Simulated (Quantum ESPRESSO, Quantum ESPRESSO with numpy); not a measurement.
# AlP: pressure against V/V0, fitted and tested on a withheld row

The database entry behind the starting cell differs from later determinations by our own check (0.1 to 0.3 % short, probably kX units), so it need not match the best structure at ambient conditions.

System: AlP, 1 Al and 1 P in the cell, space group F-43m. Cell as run: a = 3.866, b = 3.866, c = 3.866 Å, angles 60.0, 60.0, 60.0°, 2 atoms. From the study “AlP: band edges against volume”.

Method: DFT PBEsol, scalar-relativistic, plane waves, GBRV ultrasoft pseudopotentials (Quantum ESPRESSO 7.5). Settings shared by all rows: cutoff 40 Ry, 8×8×8 k-mesh. A parabola through the 5 volumes nearest rest with the conduction minimum at X gives dE_g/dlnV = 1.94 eV at V/V0 = 1, and the pressures give a bulk modulus of 87 GPa there, so the gap moves by -22 meV/GPa. Semilocal functionals usually give gaps that are too small, and light masses that are too light along with them. Without spin–orbit coupling the valence top is threefold; the coupling would split off one band and change the heavy-hole masses.

Symmetry fixes shape and sites; hole masses are thermal values and scatter by a few per cent.

The table, with one value held back:

```tsv
V/V0	pressure (GPa)
0.88	14.41
0.91	?
0.94	6.11
0.96	3.86
0.98	1.83
1	0.00
1.02	-1.65
1.04	-3.14
1.06	-4.49
```

Q: Choose a law, fit it, and give the withheld pressure (V/V0 = 0.91).

**Law.** The bulk modulus is B = −dP/d ln V, and it changes with volume, so the pressure is fitted as a parabola in u = ln(V/0.98). In symbols, P = c0 + c1 u + c2 u², with pressure in GPa.

**Fit.** Least squares on 8 rows gives c0 = 1.8242, c1 = -95.5179 and c2 = 197.615.

```tsv
V/V0	u	computed	fit	computed − fit
0.88	-0.10763	14.41	14.394	0.016
0.94	-0.041673	6.11	6.148	-0.038
0.96	-0.020619	3.86	3.878	-0.018
0.98	0	1.83	1.824	0.006
1	0.020203	0.00	-0.025	0.025
1.02	0.040005	-1.65	-1.681	0.031
1.04	0.059423	-3.14	-3.154	0.014
1.06	0.078472	-4.49	-4.454	-0.036
```

At V = 0.98, where u = 0, the slope gives B = −dP/d ln V = 95.5 GPa. The fit crosses zero pressure at u = 0.0199, V = 0.9997.

**Prediction.** At V/V0 = 0.91, u = -0.074108, so the law predicts 9.988 GPa. The computed value is 9.94 GPa, 0.048 below the prediction (0.5 % of it). The row lies between fitted rows, so this is an interpolation. The miss is 1.9 times the rms residual of the fit, 0.025.

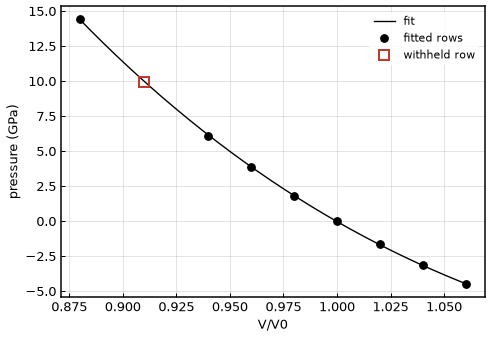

The rows, the fitted law and the withheld row.

Wall times in the study that this comes from, which may hold more runs than are used here (Quantum ESPRESSO's pw.x, PBEsol, AlP, 2 atoms, cutoff 40 Ry), all on 3 MPI ranks of Intel Xeon at 2.80GHz (Skylake/Cascade Lake), shared host:

| run | k-mesh | dense mesh | runs | wall time |
| --- | --- | --- | --- | --- |
| SCF | 6×6×6 | – | 1 | 2.8 s |
| cell relaxation | 8×8×8 | – | 1 | 12 s |
| SCF | 8×8×8 | – | 10 | 3.8 to 5.5 s each |
| states at fixed density | 16×16×16 | 16×16×16 | 8 | 16 to 26 s each |
| bands at fixed density | – | – | 18 | 5.8 to 16 s each |
| states at fixed density | 14×14×14 | 14×14×14 | 1 | 18 s |

Each time is that of one step. Some steps read the files of earlier runs, which need not all be listed here.

[Launcher and loader lines and one remark on files are left out of these logs.]

[Logs are printed without paths, hosts, clocks, repeated set-up lines and the standing remarks that a program may print on its own settings, such as how far it seeks lower states.]

[Hosts, paths, dates, database ids (printed as entryN), source tags and the programs' standing remarks are cut or masked in the printed files.]
